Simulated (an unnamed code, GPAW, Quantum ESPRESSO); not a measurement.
# The valence band of HfO2 as photoemission sees it, part 8 of 8

Wanted: projected DOS of HfO2, weighted into photoemission and X-ray emission spectra, at several levels of theory.

unnamed code, Quantum ESPRESSO 7.5 and GPAW 26.7.0; DFT, PBEsol, plane-wave PAW, default files, scalar-relativistic (the session's first sound run).

So far. Step 6 (Quantum ESPRESSO: self-consistent run): At this level the gap is 4.68 eV on the k-mesh of the self-consistent run, which can miss the band edges. Step 9 (Quantum ESPRESSO: bands): On this path the gap is indirect, 4.68 eV, with the valence top at Z and the conduction bottom at Γ. The least direct gap is 4.76 eV.

## 11. GPAW with atomic orbitals

This step: DFT, PBEsol, PAW datasets of GPAW, numerical atomic orbitals (LCAO), scalar-relativistic (GPAW 26.7.0).

An atomic-orbital basis pays off in large cells; this run shows what it costs in accuracy.

File run.py:

```python
import json
import numpy as np
from ase import Atoms
from ase.parallel import paropen
from gpaw import GPAW, PW, FermiDirac, Mixer, MixerDif, setup_paths

setup_paths.insert(0, '.')
atoms = Atoms(['Hf', 'Hf', 'O', 'O', 'O', 'O'],
              cell=[[3.558019, 0.0, 0.0], [0.0, 3.558019, 0.0], [0.0, 0.0, 5.171861]],
              scaled_positions=[[0.0, 0.0, 0.0], [0.5, 0.5, 0.5], [0.0, 0.5, 0.197208], [0.5, 0.0, 0.302792], [0.5, 0.0, 0.802792], [0.0, 0.5, 0.697208]],
              pbc=(True, True, True))
params = dict(mode='lcao',
              xc='PBEsol',
              kpts={'size': (8, 8, 6), 'gamma': True},
              occupations=FermiDirac(0.02),
              nbands=-16,
              maxiter=200,
              txt='gs.txt',
              basis='dzp',
              h=0.2)
atoms.calc = calc = GPAW(**params)
atoms.get_potential_energy()
ef = calc.get_fermi_level()
nk, ns = len(calc.get_ibz_k_points()), calc.get_number_of_spins()
out = dict(free=atoms.get_potential_energy(force_consistent=True), ef=ef, nel=calc.get_number_of_electrons(), cell=atoms.cell[:], frac=atoms.get_scaled_positions(wrap=False),
           eig=[[calc.get_eigenvalues(k, s) for k in range(nk)] for s in range(ns)], forces=atoms.get_forces(apply_constraint=False))
dense = calc.fixed_density(kpts={'size': (10, 10, 8), 'gamma': True}, txt='dos.txt')
out['eig_dense'] = [[dense.get_eigenvalues(k, s) for k in range(len(dense.get_ibz_k_points()))] for s in range(ns)]
dos = dense.dos(shift_fermi_level=False)
e = ef + np.arange(-36, 12, 0.05)
out['e'], out['dos'] = e - ef, dos.raw_dos(e, width=0.1)
kpts = [[0.0, 0.0, 0.0], [0.0, 0.05, 0.0], [0.0, 0.1, 0.0], [0.0, 0.15, 0.0], ..., [0.5, 0.5, 0.5]]  # list cut here
bands = calc.fixed_density(kpts=kpts, symmetry='off', txt='bands.txt')
out['band_e'] = [[bands.get_eigenvalues(k, s) for k in range(len(kpts))] for s in range(ns)]
with paropen('out.json', 'w') as f:
    json.dump(out, f, default=lambda a: a.tolist())
```

Run with:

```
gpaw-setup -f PBEsol Hf > setup.log
gpaw-setup -f PBEsol O > setup.log
OMP_NUM_THREADS=1 mpirun -n 4 gpaw python run.py > run.log
```

Numbers of over 12 decimals in the logs are rounded to 6 here.

What it wrote:

```text
__  _  _
 | _ |_)|_||  |
 |__||  | ||/\| - 26.7.0

units:  Angstrom and eV
cores:  4
OpenMP: True

Versions:

Paths:

Git-hashes:

OMP_NUM_THREADS: 1

Environment variables:
  GPAW_CPUPY:          False
  GPAW_DEBUG:          False
  GPAW_MPI_BACKEND:    cgpaw
  GPAW_MPI_OPTIONS:    None
  GPAW_NO_C_EXTENSION: False
  GPAW_NO_GPU_MPI:     False
  GPAW_TRACE:          False
  GPAW_USE_GPUS:       False

Input parameters:
  mode=LCAO(),
  basis={'default': 'dzp'},
  h=0.2,
  kpts=MonkhorstPack(size=(8, 8, 6), gamma=True),
  maxiter=200,
  nbands=-16,
  occupations=Occupations(name='fermi-dirac', width=0.02, fixmagmom=False),
  xc=XC(name='PBEsol')
   .--------.
  /|        |
 * |        |
 |O| O      |
 | |  Hf    |
 | |        |
 |O.-O------.
 |/        /
 Hf-------*

Atoms  # Å, Bohr magnetons
|   | symbol |        x |        y |        z |    initial magnetic moments |
|---|--------|----------|----------|----------|-----------------------------|
| 0 |     Hf | 0.000000 | 0.000000 | 0.000000 | ( 0.0000,  0.0000,  0.0000) |
| 1 |     Hf | 1.779009 | 1.779009 | 2.585930 | ( 0.0000,  0.0000,  0.0000) |
| 2 |      O | 0.000000 | 1.779009 | 1.019932 | ( 0.0000,  0.0000,  0.0000) |
| 3 |      O | 1.779009 | 0.000000 | 1.565998 | ( 0.0000,  0.0000,  0.0000) |
| 4 |      O | 1.779009 | 0.000000 | 4.151929 | ( 0.0000,  0.0000,  0.0000) |
| 5 |      O | 0.000000 | 1.779009 | 3.605863 | ( 0.0000,  0.0000,  0.0000) |

Unit cell  # Å
| periodic |        x |        y |        z |  lengths |    angles |
|----------|----------|----------|----------|----------|-----------|
|      yes | 3.558019 | 0.000000 | 0.000000 | 3.558019 | 90.000000 |
|      yes | 0.000000 | 3.558019 | 0.000000 | 3.558019 | 90.000000 |
|      yes | 0.000000 | 0.000000 | 5.171861 | 5.171861 | 90.000000 |

Number of symmetries: 8
Symmetry operations  # r_c * U_cc + t_c -> r_c
|   | kind |            matrix            |
|---|------|------------------------------|
| 0 |  E   |  1, 0, 0,  0, 1, 0,  0, 0, 1 |
| 1 |  σ   |  1, 0, 0,  0,-1, 0,  0, 0, 1 |
| 2 |  C2  |  0, 1, 0,  1, 0, 0,  0, 0,-1 |
| 3 |  S4  |  0, 1, 0, -1, 0, 0,  0, 0,-1 |
| 4 |  S4  |  0,-1, 0,  1, 0, 0,  0, 0,-1 |
| 5 |  C2  |  0,-1, 0, -1, 0, 0,  0, 0,-1 |
| 6 |  σ   | -1, 0, 0,  0, 1, 0,  0, 0, 1 |
| 7 |  C2  | -1, 0, 0,  0,-1, 0,  0, 0, 1 |

BZ-sampling:
  Number of BZ points: 384
  Number of IBZ points: 60

  Monkhorst-Pack size: [8, 8, 6]
  Monkhorst-Pack shift: [0.0625, 0.0625, 0.083333]

K-points  # in reciprocal-cell coordinates
|     |                                coordinates |     weight |
|-----|--------------------------------------------|------------|
|   0 | (  0.00000000,   0.00000000,   0.00000000) | 0.00260417 |
|   1 | (  0.00000000,   0.00000000,   0.16666667) | 0.00520833 |
|   2 | (  0.00000000,   0.00000000,   0.33333333) | 0.00520833 |
|   3 | (  0.00000000,   0.00000000,   0.50000000) | 0.00260417 |
|   4 | (  0.12500000,   0.00000000,   0.00000000) | 0.01041667 |
|   5 | (  0.12500000,   0.00000000,   0.16666667) | 0.02083333 |
|   6 | (  0.12500000,   0.00000000,   0.33333333) | 0.02083333 |
|   7 | (  0.12500000,   0.00000000,   0.50000000) | 0.01041667 |
|   8 | (  0.12500000,   0.12500000,   0.00000000) | 0.01041667 |
|   9 | (  0.12500000,   0.12500000,   0.16666667) | 0.02083333 |
| ... |                                            |            |
|  59 | (  0.50000000,   0.50000000,   0.50000000) | 0.00260417 |

basis functions: 110
Spin-components: 1 (collinear spins)
Bands:           40
Projectors:      32
Spin-degeneracy: 2
Datatype:        <class 'complex'>

  Storage: CPU
  Wave functions: 4_224_000 bytes (1_056_000 per core)

Parallelization:
  kpt:    4
  domain: 1
  band:   1

Density:
  Valence electrons: 48.0
  Components: 1
  Grid points: [16 16 24]
  Charge: 0.0  # |e|

Potential:
  Grid points: [16 16 24]

species:
  Hf:
    name:    Hafnium
    Z:       72.0
    valence: 12
    core:    60
    charge:  0.0  # [|e|]
    compensation charges:
      type: gauss
      rc: 0.41  # [Å]
      lmax: 2
    cutoffs:
      filter: 2.36  # [Å]
      core: 4.02  # [Å]
    projectors
    | kind |    occ | energy [eV] | rcut [Å] |
    |------|--------|-------------|----------|
    |   5s |  2.000 |     -66.855 |    1.397 |
    |   6s |  2.000 |      -5.120 |    1.397 |
    |   5p |  6.000 |     -35.615 |    1.307 |
    |   6p |  0.000 |      -1.375 |    1.307 |
    |   5d |  2.000 |      -2.724 |    1.334 |
    |    d |        |      24.487 |    1.334 |

    LCAO basis set for Hf:
      Name: dzp
      File: Hf.dzp.basis.gz
      Number of radial functions: 11
      Number of spherical harmonics: 29
        l=0, rc=3.5625 Bohr: 5s-sz confined orbital
        l=0, rc=9.5469 Bohr: 6s-sz confined orbital
        l=1, rc=4.3125 Bohr: 5p-sz confined orbital
        l=1, rc=13.4375 Bohr: 6p-sz confined orbital
        l=2, rc=8.5000 Bohr: 5d-sz confined orbital
        l=0, rc=2.2656 Bohr: 5s-dz split-valence wave
        l=0, rc=5.7812 Bohr: 6s-dz split-valence wave
        l=1, rc=2.6406 Bohr: 5p-dz split-valence wave
        l=1, rc=8.3281 Bohr: 6p-dz split-valence wave
        l=2, rc=4.9844 Bohr: 5d-dz split-valence wave
        l=1, rc=9.5469 Bohr: p-type Gaussian polarization
      Number of RI-basis functions 0

  O:
    name:    Oxygen
    Z:       8.0
    valence: 6
    core:    2
    charge:  0.0  # [|e|]
    compensation charges:
      type: gauss
      rc: 0.21  # [Å]
      lmax: 2
    cutoffs:
      filter: 1.17  # [Å]
      core: 0.83  # [Å]
    projectors
    | kind |    occ | energy [eV] | rcut [Å] |
    |------|--------|-------------|----------|
    |   2s |  2.000 |     -23.808 |    0.688 |
    |   2p |  4.000 |      -8.972 |    0.598 |
    |    s |        |       3.404 |    0.688 |
    |    p |        |      18.239 |    0.598 |
    |    d |        |       0.000 |    0.619 |

    LCAO basis set for O:
      Name: dzp
      File: O.dzp.basis.gz
      Number of radial functions: 5
      Number of spherical harmonics: 13
        l=0, rc=4.3438 Bohr: 2s-sz confined orbital
        l=1, rc=5.3906 Bohr: 2p-sz confined orbital
        l=0, rc=2.2969 Bohr: 2s-dz split-valence wave
        l=1, rc=2.8906 Bohr: 2p-dz split-valence wave
        l=2, rc=5.3906 Bohr: d-type Gaussian polarization
      Number of RI-basis functions 0

Reference energy: -827660.618381  # eV

eigensolver:
  <gpaw.new.lcao.eigensolver.LCAOEigensolver object at 0xd0b55878590>
density mixing:
  MSR1-Mixer
  Pratt-step length: 0.05
  Maximum mixing coefficient: 0.75
  Old densities: 10
  SVD Regularization: 0.005
  Good broyden scale: 1.0
[...]
| 2 |  C2  |  0, 1, 0,  1, 0, 0,  0, 0,-1 |
| 3 |  S4  |  0, 1, 0, -1, 0, 0,  0, 0,-1 |
| 4 |  S4  |  0,-1, 0,  1, 0, 0,  0, 0,-1 |
| 5 |  C2  |  0,-1, 0, -1, 0, 0,  0, 0,-1 |
| 6 |  σ   | -1, 0, 0,  0, 1, 0,  0, 0, 1 |
| 7 |  C2  | -1, 0, 0,  0,-1, 0,  0, 0, 1 |

BZ-sampling:
  Number of BZ points: 384
  Number of IBZ points: 60

  Monkhorst-Pack size: [8, 8, 6]
  Monkhorst-Pack shift: [0.0625, 0.0625, 0.083333]

K-points  # in reciprocal-cell coordinates
|     |                                coordinates |     weight |
|-----|--------------------------------------------|------------|
|   0 | (  0.00000000,   0.00000000,   0.00000000) | 0.00260417 |
|   1 | (  0.00000000,   0.00000000,   0.16666667) | 0.00520833 |
|   2 | (  0.00000000,   0.00000000,   0.33333333) | 0.00520833 |
|   3 | (  0.00000000,   0.00000000,   0.50000000) | 0.00260417 |
|   4 | (  0.12500000,   0.00000000,   0.00000000) | 0.01041667 |
|   5 | (  0.12500000,   0.00000000,   0.16666667) | 0.02083333 |
|   6 | (  0.12500000,   0.00000000,   0.33333333) | 0.02083333 |
|   7 | (  0.12500000,   0.00000000,   0.50000000) | 0.01041667 |
|   8 | (  0.12500000,   0.12500000,   0.00000000) | 0.01041667 |
|   9 | (  0.12500000,   0.12500000,   0.16666667) | 0.02083333 |
| ... |                                            |            |
|  59 | (  0.50000000,   0.50000000,   0.50000000) | 0.00260417 |

basis functions: 110
Spin-components: 1 (collinear spins)
Bands:           40
Projectors:      32
Spin-degeneracy: 2
Datatype:        <class 'complex'>

  Storage: CPU
  Wave functions: 4_224_000 bytes (1_056_000 per core)

Parallelization:
  kpt:    4
  domain: 1
  band:   1

Density:
  Valence electrons: 48.0
  Components: 1
  Grid points: [16 16 24]
  Charge: 0.0  # |e|

Potential:
  Grid points: [16 16 24]

species:
  Hf:
    name:    Hafnium
    Z:       72.0
    valence: 12
    core:    60
    charge:  0.0  # [|e|]
    compensation charges:
      type: gauss
      rc: 0.41  # [Å]
      lmax: 2
    cutoffs:
      filter: 2.36  # [Å]
      core: 4.02  # [Å]
    projectors
    | kind |    occ | energy [eV] | rcut [Å] |
    |------|--------|-------------|----------|
    |   5s |  2.000 |     -66.855 |    1.397 |
    |   6s |  2.000 |      -5.120 |    1.397 |
    |   5p |  6.000 |     -35.615 |    1.307 |
    |   6p |  0.000 |      -1.375 |    1.307 |
    |   5d |  2.000 |      -2.724 |    1.334 |
    |    d |        |      24.487 |    1.334 |

    LCAO basis set for Hf:
      Name: dzp
      File: Hf.dzp.basis.gz
      Number of radial functions: 11
      Number of spherical harmonics: 29
        l=0, rc=3.5625 Bohr: 5s-sz confined orbital
        l=0, rc=9.5469 Bohr: 6s-sz confined orbital
        l=1, rc=4.3125 Bohr: 5p-sz confined orbital
        l=1, rc=13.4375 Bohr: 6p-sz confined orbital
        l=2, rc=8.5000 Bohr: 5d-sz confined orbital
        l=0, rc=2.2656 Bohr: 5s-dz split-valence wave
        l=0, rc=5.7812 Bohr: 6s-dz split-valence wave
        l=1, rc=2.6406 Bohr: 5p-dz split-valence wave
        l=1, rc=8.3281 Bohr: 6p-dz split-valence wave
        l=2, rc=4.9844 Bohr: 5d-dz split-valence wave
        l=1, rc=9.5469 Bohr: p-type Gaussian polarization
      Number of RI-basis functions 0

  O:
    name:    Oxygen
    Z:       8.0
    valence: 6
    core:    2
    charge:  0.0  # [|e|]
    compensation charges:
      type: gauss
      rc: 0.21  # [Å]
      lmax: 2
    cutoffs:
      filter: 1.17  # [Å]
      core: 0.83  # [Å]
    projectors
    | kind |    occ | energy [eV] | rcut [Å] |
    |------|--------|-------------|----------|
    |   2s |  2.000 |     -23.808 |    0.688 |
    |   2p |  4.000 |      -8.972 |    0.598 |
    |    s |        |       3.404 |    0.688 |
    |    p |        |      18.239 |    0.598 |
    |    d |        |       0.000 |    0.619 |

    LCAO basis set for O:
      Name: dzp
      File: O.dzp.basis.gz
      Number of radial functions: 5
      Number of spherical harmonics: 13
        l=0, rc=4.3438 Bohr: 2s-sz confined orbital
        l=1, rc=5.3906 Bohr: 2p-sz confined orbital
        l=0, rc=2.2969 Bohr: 2s-dz split-valence wave
        l=1, rc=2.8906 Bohr: 2p-dz split-valence wave
        l=2, rc=5.3906 Bohr: d-type Gaussian polarization
      Number of RI-basis functions 0

Reference energy: -827660.618381  # eV

eigensolver:
  <gpaw.new.lcao.eigensolver.LCAOEigensolver object at 0xd0b558b26f0>
density mixing:
  MSR1-Mixer
  Pratt-step length: 0.05
  Maximum mixing coefficient: 0.75
  Old densities: 10
  SVD Regularization: 0.005
  Good broyden scale: 1.0
  Trust region scale: 1.0
  Backstep threshold: 4.0
  History deletion threshold: 6.0
  Fourier metric: weight=20.0, sigma=0.015

occupation numbers:
  Fermi-Dirac:
    width: 0.0200  # eV

FastPoissonSolver using
    Stencil: 6*3+1=19 point O(h^6) finite-difference Laplacian
    FFT axes: [np.int64(0), np.int64(1), np.int64(2)]
    FST axes: []

xc functional:
  name: PBEsol with 2 nearest neighbor stencil
interpolation: tri-quintic # 5. degree polynomial

convergence criteria:
- Maximum [total energy] change in last 3 cyles: 0.0005 eV / valence electron
- Maximum integral of absolute [dens]ity change: 0.0001 electrons / valence electron
- Maximum integral of absolute [eigenst]ate change: 4e-08 eV^2 / valence electron
maximum number of iterations: 200

SCF iterations
|iter     |      energy | eigst |  dens |
|---------|-------------|-------|-------|
|iter:   1|  -58.999960 |      c|       |
|iter:   2|  -57.956033 |      c| -0.95 |
|iter:   3|  -55.245239 |      c| -1.00 |
|iter:   4|  -55.229076 |      c| -1.59 |
|iter:   5|  -55.230985c|      c| -1.85 |
|iter:   6|  -55.230591c|      c| -3.01 |
|iter:   7|  -55.230591c|      c| -3.67 |
|iter:   8|  -55.230591c|      c| -4.36c|

Converged in 8 steps
Energy contributions relative to reference atoms: (reference = -827660.618381)

Energy contributions:
  Kinetic:          64.064195
  Coulomb:         -69.986282
  Zero:              2.947618
  External:          0.000000
  Xc:              -52.256123
  Entropy:          -0.000000
  Spinorbit:         0.000000
  ----------------------------
  Free energy:     -55.230591
  Extrapolated:    -55.230591

dipole moment: (-32.937382, -32.937382, -18.844945)  # |e|*Ang

Fermi level: 9.006
Eigenvalues  # (at kpt = [0.000, 0.000, 0.000])
| band index |      eig [eV] | occ [0-2] |
|------------|---------------|-----------|
|          0 |       -52.557 |     2.000 |
|        ... |               |           |
|         16 |         4.874 |     2.000 |
|         17 |         4.874 |     2.000 |
|         18 |         6.235 |     2.000 |
|         19 |         6.235 |     2.000 |
|         20 |         6.871 |     2.000 |
|         21 |         7.451 |     2.000 |
|         22 |         7.531 |     2.000 |
|         23 |         7.531 |     2.000 |
|         24 |        12.145 |     0.000 |
|         25 |        12.154 |     0.000 |
|         26 |        13.451 |     0.000 |
|         27 |        13.627 |     0.000 |
|         28 |        13.983 |     0.000 |
|         29 |        15.093 |     0.000 |
|         30 |        16.626 |     0.000 |
|         31 |        16.626 |     0.000 |
|        ... |               |           |
|         39 |        23.221 |     0.000 |

Gap: 4.529 eV
Transition (v -> c):
  (s=0, k=3, n=23, [0.00, 0.00, 0.50]) -> (s=0, k=0, n=24, [0.00, 0.00, 0.00])
Direct/indirect transitions are different
Direct gap: 4.614 eV
Transition at: (s=0, k=0, n=23, [0.00, 0.00, 0.00])

Forces  # eV/Ang
|       x |       y |        z |
|---------|---------|----------|
| 0.00000 | 0.00000 |  0.00000 |  # Hf   0
| 0.00000 | 0.00000 |  0.00000 |  # Hf   1
| 0.00000 | 0.00000 |  0.17673 |  # O    2
| 0.00000 | 0.00000 | -0.17673 |  # O    3
| 0.00000 | 0.00000 | -0.17673 |  # O    4
| 0.00000 | 0.00000 |  0.17673 |  # O    5

```

Numbers from this step:

| Quantity | Value |
| --- | --- |
| free energy | -55.2306 eV |
| Fermi energy | 9.006 eV |
| gap on the path | 4.529 eV |
| least direct gap on the path | 4.614 eV |
| valence top on path | 0 eV |
| gap from the DOS mesh | 4.529 eV |

Electronic bands along the path, in eV, zero at the valence-band maximum; v1 is the highest filled band, c1 the lowest empty one:

| point | v4 | v3 | v2 | v1 | c1 | c2 | c3 | c4 |
| --- | --- | --- | --- | --- | --- | --- | --- | --- |
| Γ | -0.74 | -0.17 | -0.09 | -0.09 | 4.53 | 4.54 | 5.83 | 6.01 |
| X | -1.50 | -1.50 | -0.18 | -0.18 | 4.96 | 4.96 | 6.02 | 6.02 |
| M | -0.85 | -0.85 | -0.57 | -0.57 | 5.62 | 5.62 | 5.97 | 5.97 |
| Γ | -0.74 | -0.17 | -0.09 | -0.09 | 4.53 | 4.54 | 5.83 | 6.01 |
| Z | -0.67 | -0.67 | 0.00 | 0.00 | 5.22 | 5.22 | 5.54 | 5.54 |
| R | -1.44 | -1.44 | -1.00 | -1.00 | 5.09 | 5.09 | 5.46 | 5.46 |
| A | -1.50 | -1.50 | -0.05 | -0.05 | 5.81 | 5.81 | 6.19 | 6.19 |
| Z | -0.67 | -0.67 | 0.00 | 0.00 | 5.22 | 5.22 | 5.54 | 5.54 |
| jump to X | -1.50 | -1.50 | -0.18 | -0.18 | 4.96 | 4.96 | 6.02 | 6.02 |
| R | -1.44 | -1.44 | -1.00 | -1.00 | 5.09 | 5.09 | 5.46 | 5.46 |
| jump to M | -0.85 | -0.85 | -0.57 | -0.57 | 5.62 | 5.62 | 5.97 | 5.97 |
| A | -1.50 | -1.50 | -0.05 | -0.05 | 5.81 | 5.81 | 6.19 | 6.19 |

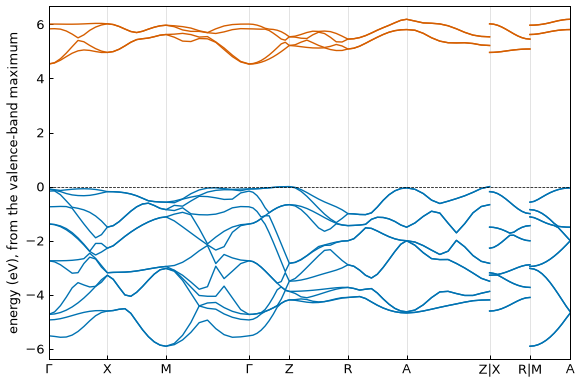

Electronic bands along the path; lines of filled and empty bands in two colours.

The DOS has structure finer than the step of the table below, so its rows give means over 1 eV, whole bins alone (the curve runs from -19.3 to 7.94 eV). Peaks (eV: height): -16.1: 10.7, -4.4: 7.20, -1.0: 7.22, -0.5: 6.37, 5.4: 8.70, 5.7: 10.7, 7.3: 6.54.

DOS against E, zero at the valence-band maximum; means over each step:

| E (eV) | DOS (states/eV/cell) |
| --- | --- |
| -18 | 0.262 |
| -17 | 2.21 |
| -16 | 5.50 |
| -15 | 0.0263 |
| -14 | 0 |
| -13 | 0 |
| -12 | 0 |
| -11 | 0 |
| -10 | 0 |
| -9 | 0 |
| -8 | 0 |
| -7 | 0 |
| -6 | 0.166 |
| -5 | 2.24 |
| -4 | 5.70 |
| -3 | 3.70 |
| -2 | 3.86 |
| -1 | 5.79 |
| 0 | 2.55 |
| 1 | 0 |
| 2 | 0 |
| 3 | 0 |
| 4 | 0.00386 |
| 5 | 3.39 |
| 6 | 4.61 |
| 7 | 1.71 |

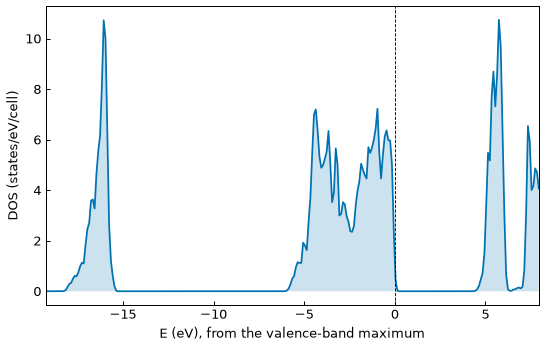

DOS against E.

## 12. Cross-check between programs

Same cell, functional and SCF mesh; potentials, basis and cutoffs are each program's own. Levels count from each run's own zero. The LCAO run uses a double-zeta polarised basis, which isn't converged: its levels can miss those of plane waves by tenths of an eV or more, filled ones included.

| quantity | unnamed code | QE | GPAW | GPAW LCAO |
| --- | --- | --- | --- | --- |
| gap on the path (eV) | 4.64 | 4.68 | 4.63 | 4.53 |

## 13. Summary of results

```
least gap on the mesh and the path                           : 4.64 eV
strongest listed peak within 13 eV of the zero, at 1486.7 eV : 9.9 eV binding, mostly Hf 4f
strongest listed peak within 13 eV of the zero, at 21.2 eV   : 1.0 eV binding, mostly O 2p
Hf 5d centre of the filled part                              : -6.26 eV (2.2 states an atom)
Hf 4f centre of the filled part                              : -9.90 eV (14.0 states an atom)
PBEsol (12 s on 4 threads)                                   : gap 4.64 eV, highest Al Kα peak within 13 eV at 9.9 eV (Hf 4f)
spin–orbit (95 s on 4 threads)                               : gap 4.65 eV, highest Al Kα peak within 13 eV at 9.1 eV (Hf 4f)
LDA (8.5 s on 4 threads)                                     : gap 4.56 eV, highest Al Kα peak within 13 eV at 9.9 eV (Hf 4f)
coarse-dos (3 s on 4 threads)                                : gap 4.64 eV on a coarse mesh, an upper bound, highest Al Kα peak within 13 eV at 9.9 eV (Hf 4f)
qe                                                           : gap 4.68 eV, highest Al Kα peak within 13 eV at 4.2 eV (Hf 5d)
```

**Reading.** HfO2 is an insulator or semiconductor at the base level (gap 4.64 eV), and its valence spectrum changes with photon energy as the shells' cross sections do. At 1486.7 eV the valence spectrum has its highest listed peak within 13 eV at 9.9 eV (Hf 4f). The shell named is the one with most of the intensity, cross sections included, not always the one with most states there. With spin-orbit coupling on, the gap on the path stays within 0.02 eV. With LDA, the gap on the path moves from 4.64 to 4.56 eV. With coarser mesh for the DOS, the gap stays within 0.02 eV. The plane-wave programs agree on the gap on the path to 0.05 eV. At 21.2 eV the area is led by O 2p (78 %), at 5414.7 eV by Hf 5p (52 %), a shell that the model's window at 21.2 eV leaves out. These are Kohn–Sham levels; self-energy shifts and satellites are missing. Semilocal functionals underbind filled localised shells, so the Hf 4f peak should lie deeper in a measurement, and spin–orbit coupling splits d and f lines of heavy atoms. Each run has its own recipe for the spectra (widths, photon energies, in some runs the light), so peak heights and places can differ between runs for that reason too. The structure comes from a computed Materials Project entry, not from a measurement. Semilocal Kohn–Sham gaps are too small as a rule.

[Logs are printed without paths, hosts, clocks, repeated set-up lines and the standing remarks that a program may print on its own settings, such as how far it seeks lower states.]

[Hosts, paths, dates, database ids (printed as entryN), source tags and the programs' standing remarks are cut or masked in the printed files.]

[Maps of the electrostatic potential energy from the unnamed code leave out the sawtooth potential of an applied field or a dipole correction, so their vacuum need not be flat; work functions include it.]

[Peak lists hold at most the 14 tallest peaks of each spectrum; further lines can be left out.]
